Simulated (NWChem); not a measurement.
# B3LYP/6-31G(d) (spherical functions) run of HF (SMILES F)

Aim: energy and gradient of HF. 

Program for the calculation: NWChem 7.3.0.

4 further runs of the same task are left out: 4 set aside as unsound or not needed.

**Measured values to compare with.**

From NIST CCCBDB, for the gas: dipole moment 1.82 D.

The results are compared with them further down.

## (1) The structure to begin with

The species is HF (2 atoms), meant as a singlet with charge 0. As SMILES, `F`. The coordinates come from a PBE0-D4/def2-TZVP relaxation.

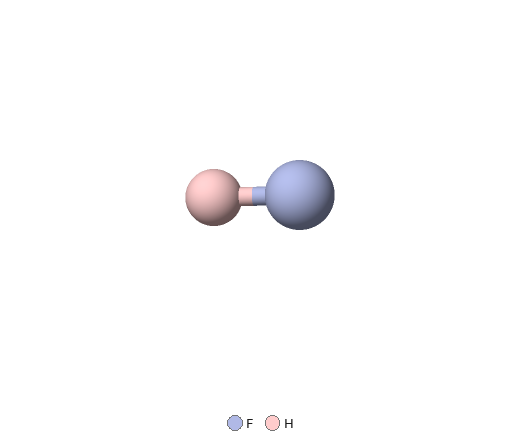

The structure, seen from a chosen angle (fluorine light blue, hydrogen pink).

## (2) Energy and gradient at B3LYP/6-31G(d) (spherical functions)

The input, m1.nw:

```
echo
start m1
memory total 2200 mb
geometry units angstroms noautosym nocenter noautoz
  F     -0.390000     0.144600    -0.196400
  H      0.390000    -0.144600     0.196400
end
basis spherical bse
  * library 6-31G*
end
dft
  xc b3lyp
  grid huge
  convergence energy 1e-08
  maxiter 100
  mulliken
  noprint "final vectors analysis"
end
task dft gradient
```

Command:

```sh
$ nwchem m1.nw > m1.out
```

Standard output:

```text
[...]
          Wavefunction type:  closed shell.
          No. of atoms     :     2
          No. of electrons :    10
[...]
          Charge           :     0
          Spin multiplicity:     1
[...]
          AO basis - number of functions:    16
[...]
              XC Information
              --------------
                         B3LYP Method XC Potential
                     Hartree-Fock (Exact) Exchange  0.200
                        Slater Exchange Functional  0.800 local
                    Becke 1988 Exchange Functional  0.720 non-local
              Lee-Yang-Parr Correlation Functional  0.810
                  VWN I RPA Correlation Functional  0.190 local
[...]
 d= 0,ls=0.0,diis     1   -100.3895701912 -1.06D+02  3.05D-02  2.95D-01     0.4
[...]
 d= 0,ls=0.0,diis     6   -100.4179475215 -2.18D-09  6.90D-07  8.80D-10     1.8
         Total DFT energy =     -100.417947521549
      One electron energy =     -150.692757049284
           Coulomb energy =       55.972622766295
    Exchange-Corr. energy =      -10.874765924591
 Nuclear repulsion energy =        5.176952686031
[...]
      Total Density - Mulliken Population Analysis
     ---------------------------------------------
    Atom       Charge   Shell Charges
 -----------   ------   -------------------------------------------------------
    1 F    9     9.49   2.00  0.92  3.32  1.05  2.18  0.02
    2 H    1     0.51   0.43  0.08
[...]
  wavefunction    = closed shell
                         DFT ENERGY GRADIENTS
    atom               coordinates                        gradient
                 x          y          z           x          y          z
   1 F      -0.736993   0.273254  -0.371142    0.014159  -0.005250   0.007130
   2 H       0.736993  -0.273254   0.371142   -0.014159   0.005250  -0.007130
[...]
```

Run time: 2.7 s. Hardware: 1 thread of Intel Xeon Platinum 8375C at 2.90GHz (Ice Lake), shared host; peak memory 0.12 GiB.

## (3) Results

Level: B3LYP/6-31G* (spherical functions).

| quantity | value |
| --- | --- |
| total energy | -100.41795 Eh |
| dipole moment | 1.85 D |
| largest force on an atom | 0.859 eV/Å |

**Reading.** The largest force is 0.86 eV/Å: the shape isn't a stationary point for this species at this level. The measured dipole moment is 1.82 D (NIST CCCBDB); the computed value is 0.03 D (1.4 %) too high.
